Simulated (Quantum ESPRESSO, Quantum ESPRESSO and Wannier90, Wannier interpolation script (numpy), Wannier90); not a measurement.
# Ir: Hall response under strain

Aim: follow the Hall conductivities of Ir as the cell is strained.

Main program and level: Quantum ESPRESSO and Wannier90; PBE, plane waves, spinors with spin–orbit coupling; Wannier interpolation.

The database entry behind the starting cell differs from later determinations by our own check (0.1 to 0.3 % short, probably kX units), so it need not match the best structure at ambient conditions.

### Step 1. The starting structure

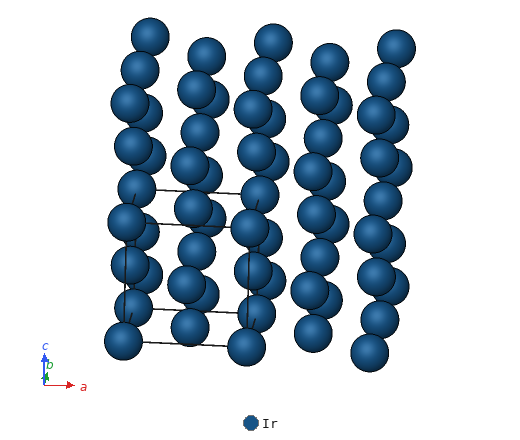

The starting structure, seen slightly off an axis (iridium blue). 2×2×2 cells are drawn. This picture shows the conventional cell, with its axes. Some periodic images of atoms are drawn too.

The cell is taken from the Crystallography Open Database. 

### Step 2. SCF on spinors, Quantum ESPRESSO

A spin Hall current needs spin–orbit coupling here, so the states are spinors from the start. The run fixes the density and the energy scale for the windows of the Wannier step.

scf.in

```
&control
  calculation = 'scf', prefix = 'w', outdir = './tmp', pseudo_dir = './pseudo'
/
&system
  ibrav = 0, nat = 1, ntyp = 1
  ecutwfc = 58
  occupations = 'smearing', smearing = 'fd', degauss = 0.003675
  nbnd = 29
  noncolin = .true., lspinorb = .true.
/
&electrons
  conv_thr = 1e-09, mixing_beta = 0.4, mixing_mode = 'plain', electron_maxstep = 100
/
CELL_PARAMETERS angstrom
 0.00000000 1.91560000 1.91560000
 1.91560000 0.00000000 1.91560000
 1.91560000 1.91560000 0.00000000
ATOMIC_SPECIES
 Ir 1.0 Ir.upf
ATOMIC_POSITIONS crystal
 Ir 0.00000000 0.00000000 0.00000000
K_POINTS automatic
 9 9 9 0 0 0
```

The run is started by

```console
> OMP_NUM_THREADS=1 mpirun -n 4 pw.x -nk 4 -in scf.in > scf.out
```

What it wrote:

```text
[excerpt: banner, timings and solver notes left out]
Program PWSCF v.7.5 starts
     bravais-lattice index     =            0
     lattice parameter (alat)  =       5.1194  a.u.
     unit-cell volume          =      94.8727 (a.u.)^3
     number of atoms/cell      =            1
     number of atomic types    =            1
     number of electrons       =        17.00
     number of Kohn-Sham states=           29
[...]
Called by electrons:
     Called by c_bands:
     Called by *egterg:
     Called by h_psi:
                                        0.00s GPU  (     298 calls)
     General routines
     Parallel routines
=------------------------------------------------------------------------------=
   JOB DONE.
=------------------------------------------------------------------------------=
=------------------------------------------------------------------------------=
   JOB DONE.
=------------------------------------------------------------------------------=
[key lines of the parts left out:]
!    total energy              =    -230.71653720 Ry
the Fermi energy is    26.1486 ev
convergence has been achieved in   7 iterations
```

Wall time 4.6 s (4 MPI ranks of Arm Neoverse V2, shared host); 18 s of CPU time.

Read from the output:

- Fermi energy: 26.15 eV

The run, held to time reversal, converged; its Fermi energy lies at 26.15 eV on this program's zero.

### Step 3. States on the Wannier mesh

This interface needs every point of a uniform mesh, without symmetry, and many empty states for the outer window.

nscf.in

```
&control
  calculation = 'nscf', prefix = 'w', outdir = './tmp', pseudo_dir = './pseudo', verbosity = 'low'
/
&system
  ibrav = 0, nat = 1, ntyp = 1
  ecutwfc = 58
  occupations = 'smearing', smearing = 'fd', degauss = 0.003675
  nbnd = 46
  noncolin = .true., lspinorb = .true.
  nosym = .true., noinv = .true.
/
&electrons
  conv_thr = 1e-09, mixing_beta = 0.4, mixing_mode = 'plain', electron_maxstep = 100, diago_full_acc = .true.
/
CELL_PARAMETERS angstrom
 0.00000000 1.91560000 1.91560000
 1.91560000 0.00000000 1.91560000
 1.91560000 1.91560000 0.00000000
ATOMIC_SPECIES
 Ir 1.0 Ir.upf
ATOMIC_POSITIONS crystal
 Ir 0.00000000 0.00000000 0.00000000
K_POINTS crystal
216
 0.0000000000 0.0000000000 0.0000000000 0.00462963
 0.0000000000 0.0000000000 0.1666666667 0.00462963
 0.0000000000 0.0000000000 0.3333333333 0.00462963
 ... (the rest of the uniform mesh)
```

The run is started by

```console
> OMP_NUM_THREADS=1 mpirun -n 4 pw.x -nk 4 -in nscf.in > nscf.out
```

What it wrote:

```text
[excerpt: banner, timings and solver notes left out]
[banner, memory and clock lines left out]
     bravais-lattice index     =            0
     lattice parameter (alat)  =       5.1194  a.u.
     unit-cell volume          =      94.8727 (a.u.)^3
     number of atoms/cell      =            1
     number of atomic types    =            1
     number of electrons       =        17.00
     number of Kohn-Sham states=           46
     kinetic-energy cutoff     =      58.0000  Ry
     charge density cutoff     =     232.0000  Ry
[...]
Dense  grid:     5769 G-vectors     FFT dimensions: (  25,  25,  25)
     The potential is recalculated from file :
     ./tmp/w.save/charge-density
     Starting wfcs are   20 randomized atomic wfcs +   26 random wfcs
     Band Structure Calculation
     End of band structure calculation
     Number of k-points >= 100: set verbosity='high' to print the bands.
     the Fermi energy is    25.7630 ev
     (compare with:    26.1486 eV, computed in scf)
     XML data file, pseudopotentials, collected wavefunctions
                                        0.00s GPU  (    2173 calls)
                                        0.00s GPU  (    2173 calls)
```

Wall time 46 s (4 MPI ranks).

### Step 4. The interface to Wannier90

Overlaps between neighbouring points give spreads and the position operator; the spin matrices serve the spin current.

pw2wan.in

```
&inputpp
  outdir = './tmp', prefix = 'w', seedname = 'w'
  write_mmn = .true., write_amn = .true., write_spn = .true., spn_formatted = .true.
/
```

The run is started by

```console
> OMP_NUM_THREADS=1 mpirun -n 4 pw2wannier90.x -in pw2wan.in > pw2wannier90.out
```

What it wrote:

```text
[excerpt: banner, timings and solver notes left out]
[banner, memory and clock lines left out]
     Reading nscf_save data
     ./tmp/w.save/
     IMPORTANT: XC functional enforced from input :
     Exchange-correlation= PBE
                           (   1   4   3   4   0   0   0)
     Any further DFT definition will be discarded
     Please, verify this is what you really want
     Reading collected, re-writing distributed wavefunctions
      Spin CASE ( non-collinear )
  Wannier mode is: standalone
  -----------------
  *** Reading nnkp
  -----------------
[...]
0.000000    0.000000    0.000000  1  1  1    1.000000
[... cut ...]
  *** Compute  A projections
  Number of local k points =      216
  AMN calculated
  ---------------
  *** Compute  M
  ---------------
  Number of local k points =      216
  MMN calculated
  ------------------
  *** Compute  Spin
  ------------------
  Number of local k points =      216
  SPIN calculated
  *** Orbital terms are not computed
  *** SHC terms are not computed
  ----------------
  *** Write bands
  ----------------
  *** Plot info is not printed
  *** Parity info is not printed
  ------------
  *** Stop pp
  ------------
     Internal routines:
     Internal routines:
```

Wall time 12 s (4 MPI ranks).

### Step 5. Wannier90

The subspace is chosen for smoothness across the zone with the frozen states kept; with no localisation steps the functions are the projections of the trial orbitals on that subspace.

w.win

```
num_wann = 18
num_bands = 38
exclude_bands = 1-8
dis_win_max = 69.41
dis_froz_max = 29.15
dis_num_iter = 100
dis_conv_tol = 1e-7
dis_mix_ratio = 0.8
num_iter = 0
conv_tol = 1e-6
conv_window = 4
num_print_cycles = 50
guiding_centres = true
spinors = true
spn_formatted = true
write_u_matrices = true
begin projections
f=0.000000,0.000000,0.000000:s;p;d
end projections
begin unit_cell_cart
ang
 0.00000000 1.91560000 1.91560000
 1.91560000 0.00000000 1.91560000
 1.91560000 1.91560000 0.00000000
end unit_cell_cart
begin atoms_frac
Ir 0.00000000 0.00000000 0.00000000
end atoms_frac
mp_grid = 6 6 6
begin kpoints
 0.0000000000 0.0000000000 0.0000000000
 0.0000000000 0.0000000000 0.1666666667
 0.0000000000 0.0000000000 0.3333333333
 ... (the rest of the uniform mesh)
end kpoints
```

The run is started by

```console
> OMP_NUM_THREADS=1 mpirun -n 4 wannier90.x w > wannier90.out
```

What it wrote:

```text
[excerpt: banners, tables of k-points and intermediate centres left out]
                                    SYSTEM
                                    ------
                              Lattice Vectors (Ang)
                    a_1     0.000000   1.915600   1.915600
                    a_2     1.915600   0.000000   1.915600
                    a_3     1.915600   1.915600   0.000000
                   Unit Cell Volume:      14.05868  (Ang^3)
                        Reciprocal-Space Vectors (Ang^-1)
                    b_1    -1.640005   1.640005   1.640005
[...]
 All done: wannier90 exiting
```

This step gave:

| Item | Value |
| --- | --- |
| gauge-invariant spread | 14.66 Å² |
| diagonal spread | 0.003193 Å² |
| off-diagonal spread | 10.53 Å² |
| total spread | 25.19 Å² |

Interpolated by postw90 (geninterp) along a path through the zone, the model misses the run's bands near the Fermi energy by 13 meV r.m.s. (95 meV at most).

### Step 6. Interpolation on dense meshes

The spin Berry curvature peaks sharply where spin–orbit coupling splits states near the Fermi energy, so the sum is repeated on finer meshes, and a temperature smooths the occupation step.

A script takes Wannier90's subspace and gauge as they are, with no iterations of its own, and reads the exact spin matrices. Pairs of states closer than 0.02 eV are damped in the spin and orbital sums (the key broadening serves the optics alone). Meshes are rounded to multiples of the Wannier mesh, and the results are averaged over the point group, which imposes its zeros and equalities. The key l_leaves_out drops the listed p shells from the orbital operator. 

berry.in

```
seed = w
model = wannier90
reduce_mesh = true
fermi_energy = 26.14858
temperature = 100
threads = 4
electrons = 9
meshes = 42 42 42  96 96 96  144 144 144
outer_window = 14.75 69.41
frozen_window = 14.75 29.15
l_leaves_out = 2  # p shells of the metals
broadening = 0.1
```

The run is started by

```console
> python berry.py berry.in
```

What it wrote:

```text
Wannier interpolation of Berry-phase quantities

 bands 38, functions 18, k-points 216 (6 6 6), neighbours 8
 states in the outer window: 32 to 36; frozen: 10 to 12
 subspace: Omega_I = 14.6599 A^2 [...]; least singular value of the projections 8.85e-02; [...]; share on the trial orbitals 0.9891
 total spread 25.1916 A^2
   n      centre (A)                     spread (A^2)
   1    0.0000    0.0000    0.0000     1.9296
   2    0.0000    0.0000    0.0000     1.9296
   3    0.0000    0.0000    0.0000     2.1264
   4    0.0000    0.0000    0.0000     2.1264
   5    0.0000    0.0000    0.0000     2.1265
   6    0.0000    0.0000    0.0000     2.1265
[...]
sums are averaged over 96 operations of the point group (48 with time reversal)
 Fermi level of the model for 9 electrons at 100 K: 26.1850 eV (+36 meV from the typed one)
 model ready after 3 s

 anomalous Hall conductivity at the Fermi level (S/cm)
   mesh            T = 0: yz          zx          xy    |  T: yz          zx          xy       seconds   points summed
   42   42   42          0.0         0.0         0.0  |         0.0         0.0         0.0       9.0     74088
   96   96   96          0.0         0.0         0.0  |         0.0         0.0         0.0       4.0     31320
  144  144  144          0.0         0.0         0.0  |         0.0         0.0         0.0      10.6     89208
 mesh 42 42 42: spin Hall z:xy x:yz y:zx     281.1     281.1     281.1; orbital    3652.4    3652.4    3652.4; Nernst   0.000   0.000   0.000
 mesh 96 96 96: spin Hall z:xy x:yz y:zx     279.6     279.6     279.6; orbital    3653.8    3653.8    3653.8; Nernst   0.000   0.000   0.000
 mesh 144 144 144: spin Hall z:xy x:yz y:zx     286.9     286.9     286.9; orbital    3647.3    3647.3    3647.3; Nernst   0.000   0.000   0.000
 largest part removed by the averaging on the shifted mesh 42 42 42 (noise of model and mesh): ahc 0, shc 20, ohc 14

 at the Fermi level, T = 100 K: states below 9.001, density of states 0.856 /eV a cell
[...]
plasma energies xx yy zz (eV):    9.670    9.670    9.670
[...]
spin Hall conductivity ((hbar/e) S/cm); rows current, columns field
   x         0.0        0.0        0.0
             0.0        0.0      286.9
             0.0     -286.9        0.0
   y         0.0        0.0     -286.9
             0.0        0.0        0.0
           286.9        0.0        0.0
   z         0.0      286.9        0.0
          -286.9        0.0        0.0
             0.0        0.0        0.0
 orbital (atom-centred) Hall conductivity ((hbar/e) S/cm); rows current, columns field
   x         0.0        0.0        0.0
             0.0        0.0     3647.3
             0.0    -3647.3        0.0
   y         0.0        0.0    -3647.3
             0.0        0.0        0.0
          3647.3        0.0        0.0
   z         0.0     3647.3        0.0
         -3647.3        0.0        0.0
             0.0        0.0        0.0
[...]
done after 27 s
```

Wall time 27 s (4 threads); peak memory 0.26 GiB; 1.7 min of CPU time.

Counting electrons on the dense mesh moves the Fermi energy by +36 meV from the typed one; the mesh and smearing of the self-consistent run and the miss of the model all enter. All sums of the script use the moved value.

The model follows the run's bands within 1.5 eV of the Fermi energy to 13 meV r.m.s. and 95 meV at worst, inside the 50 and 400 meV that were set as limits.

On the meshes from coarse to fine the spin Hall component z:xy at 100 K reads 281, 280 and 287 (hbar/e) S/cm. The last step changes it by about 3 %, so at the Fermi energy the sum has settled for this model.

T = 100 K, mesh [144, 144, 144]. Spin Hall conductivity, z:xy = x:yz = y:zx against shift of the Fermi energy, zero at the neutral filling:

```csv
shift of the Fermi energy (eV),"spin Hall conductivity, z:xy = x:yz = y:zx ((hbar/e) S/cm)"
-1.4,-590
-1.2,-712
-1.0,-463
-0.8,-328
-0.6,-211
-0.4,-81.2
-0.2,78.5
0.0,287
0.2,549
0.4,827
0.6,1137
0.8,1740
1.0,1987
1.2,1859
1.4,1595
```

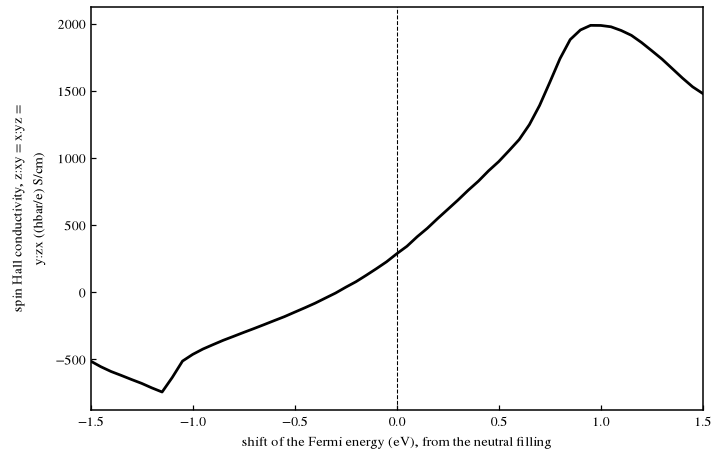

Spin Hall conductivity, z:xy = x:yz = y:zx against shift of the Fermi energy.

### Step 7. Self-consistent run, Quantum ESPRESSO

The cell is changed (volume strain +0.060, counted from the unstrained cell), and the chain is run anew.

The cell differs from the one that the last finished run ended in (a 2.709 → 2.762 Å, b 2.709 → 2.762 Å, c 2.709 → 2.762 Å).

Changes to scf.in since step 2:

```diff
@@ -14,5 +14,5 @@
 CELL_PARAMETERS angstrom
- 0.00000000 1.91560000 1.91560000
- 1.91560000 0.00000000 1.91560000
- 1.91560000 1.91560000 0.00000000
+ 0.00000000 1.95317032 1.95317032
+ 1.95317032 0.00000000 1.95317032
+ 1.95317032 1.95317032 0.00000000
 ATOMIC_SPECIES
```

The run is started by

```console
> OMP_NUM_THREADS=1 mpirun -n 4 pw.x -nk 4 -in scf.in > scf.out
```

What it wrote:

```text
[excerpt: banner, timings and solver notes left out]
[banner, memory and clock lines left out]
     bravais-lattice index     =            0
     lattice parameter (alat)  =       5.2198  a.u.
     unit-cell volume          =     100.5650 (a.u.)^3
     number of atoms/cell      =            1
     number of atomic types    =            1
     number of electrons       =        17.00
     number of Kohn-Sham states=           29
[...]
The total energy is F=E-TS. E is the sum of the following terms:
     one-electron contribution =     -37.91500769 Ry
     hartree contribution      =      30.49471435 Ry
     xc contribution           =     -43.80026261 Ry
     ewald contribution        =    -179.49615063 Ry
     convergence has been achieved in   7 iterations
     XML data file, charge density, pseudopotentials, collected wavefunctions
                                        0.00s GPU  (     308 calls)
                                        0.00s GPU  (     308 calls)
[key lines of the parts left out:]
!    total energy              =    -230.71695757 Ry
the Fermi energy is    24.2997 ev
```

Elapsed: 4.7 s, on 4 MPI ranks.

Numbers from this step:

```yaml
fermi_energy: 24.30 eV
```

The run, held to time reversal, converged; its Fermi energy lies at 24.30 eV on this program's zero.

### Step 8. Wannier90

Wannier90 is run for this member, with no localisation steps.

Changes to w.win since step 5:

```diff
@@ -3,4 +3,4 @@
 exclude_bands = 1-8
-dis_win_max = 69.41
-dis_froz_max = 29.15
+dis_win_max = 65.98
+dis_froz_max = 27.3
 dis_num_iter = 100
@@ -21,5 +21,5 @@
 ang
- 0.00000000 1.91560000 1.91560000
- 1.91560000 0.00000000 1.91560000
- 1.91560000 1.91560000 0.00000000
+ 0.00000000 1.95317032 1.95317032
+ 1.95317032 0.00000000 1.95317032
+ 1.95317032 1.95317032 0.00000000
 end unit_cell_cart
```

The run is started by

```console
> OMP_NUM_THREADS=1 mpirun -n 4 wannier90.x w > wannier90.out
```

What it wrote:

```text
[excerpt: banners, tables of k-points and intermediate centres left out]
                                    SYSTEM
                                    ------
                              Lattice Vectors (Ang)
                    a_1     0.000000   1.953170   1.953170
                    a_2     1.953170   0.000000   1.953170
                    a_3     1.953170   1.953170   0.000000
                   Unit Cell Volume:      14.90220  (Ang^3)
                        Reciprocal-Space Vectors (Ang^-1)
                    b_1    -1.608458   1.608458   1.608458
[...]
 All done: wannier90 exiting
```

This step gave:

```
gauge-invariant spread : 14.85 Å²
diagonal spread        : 0.002959 Å²
off-diagonal spread    : 10.65 Å²
total spread           : 25.51 Å²
```

Interpolated by postw90 (geninterp) along a path through the zone, the model misses the run's bands near the Fermi energy by 12 meV r.m.s. (83 meV at most).

(Part 1 of 2 ends here.)

[Logs and program files are shortened in this print: banners, set-up blocks, solver, clock and traceback lines can be left out without a mark of their own.]

[Logs are printed without paths, hosts, clocks, repeated set-up lines and the standing remarks that a program may print on its own settings, such as how far it seeks lower states.]

[Hosts, paths, dates, database ids (printed as entryN), source tags and the programs' standing remarks are cut or masked in the printed files.]

[Where a cell is said to come from a database of computed structures, the database is the Materials Project.]

[Lattice constants of own cells that a recipe calls measured were typed without a cited source.]
